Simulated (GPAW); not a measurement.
Two runs on SnS2 (P6_3mc).

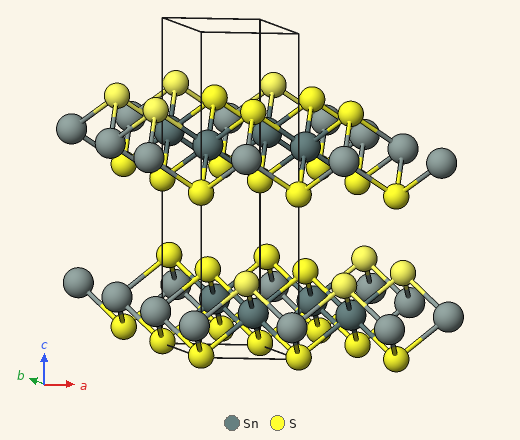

The structure (tin teal, sulfur yellow). 2×2×1 cells are drawn. Some periodic images of atoms are drawn too.

It takes space group P6_3mc (No. 186, hexagonal). The conventional cell has a = 3.676 Å, b = 3.676 Å, c = 12.339 Å, α = 90.00°, β = 90.00°, γ = 120.00°. Sn has 6 S at 2.58 Å nearest. Nearest to S lie 3 Sn at 2.58 Å. S has 3 Sn at 2.58 Å nearest. Farther neighbours and most contacts between anions are not listed.

```xyz
6
Lattice="3.6758 0.0000 0.0000 -1.8379 3.1834 0.0000 0.0000 0.0000 12.3389" Properties=species:S:1:pos:R:3 pbc="T T T"
Sn    0.0000    2.1223    7.7118
Sn    1.8379    1.0611    1.5424
S     1.8379    1.0611    9.1728
S     0.0000    2.1223    3.0034
S     0.0000    0.0000    0.0813
S     0.0000    0.0000    6.2508
```

The cell and positions are those that the Materials Project relaxed with its own functionals (PBE, PBE+U or r2SCAN), kept fixed. This is not the form that SnS2 usually takes at ambient conditions.

The first (GPAW, G0W0 on LDA, PAW, 3×3×1 mesh, 152 bands, screening to 60 eV, Godby-Needs plasmon pole) moved the gap on the mesh from 1.82 eV to 2.92 eV.

What gap does the second give (GPAW, G0W0 on LDA, extrapolated in the cutoff, PAW, 3×3×1 mesh, screening to 100 eV, Godby-Needs plasmon pole)?

3.03 eV, that is +0.11 eV from the first. 

These stock PAW sets were not made for GW.

In the G0W0, extrapolated in the cutoff run levels were corrected at 2 k points alone, so a gap called «on the mesh» is the least over those, and an edge elsewhere would be missed.

Measured cost of this study's runs, whether or not they are used above (GPAW, LDA, SnS2, 6 atoms, cutoff 450 eV), on shared hosts:

| run | k-mesh | bands | screening cutoff | frequencies | hardware | wall time |
| --- | --- | --- | --- | --- | --- | --- |
| SCF | 6×6×2 | – | – | – | 4 MPI ranks of Arm Neoverse V2 | 13 s |
| states at fixed density | 3×3×1 | 337 | – | – | 3 MPI ranks of Arm Neoverse V2 | 31 s |
| G0W0 | 3×3×1 | 152 | 60 eV | plasmon pole | 4 MPI ranks of Arm Neoverse V2 | 12 s |
| G0W0 | 3×3×1 | – | 100 eV | plasmon pole | 4 MPI ranks of Arm Neoverse V2 | 68 s |

Each time is that of one step. Some steps read the files of earlier runs, which need not all be listed here.

[Paths, hosts, dates, memory and timing lines, banners, echoed tables and standing remarks are left out of the program output.]

[Logs are printed without paths, hosts, clocks, repeated set-up lines and the standing remarks that a program may print on its own settings, such as how far it seeks lower states.]

[Runs of the session that timed out or met a known fault of the program may be left out.]

[Hosts, paths, dates, database ids (printed as entryN), source tags and the programs' standing remarks are cut or masked in the printed files.]
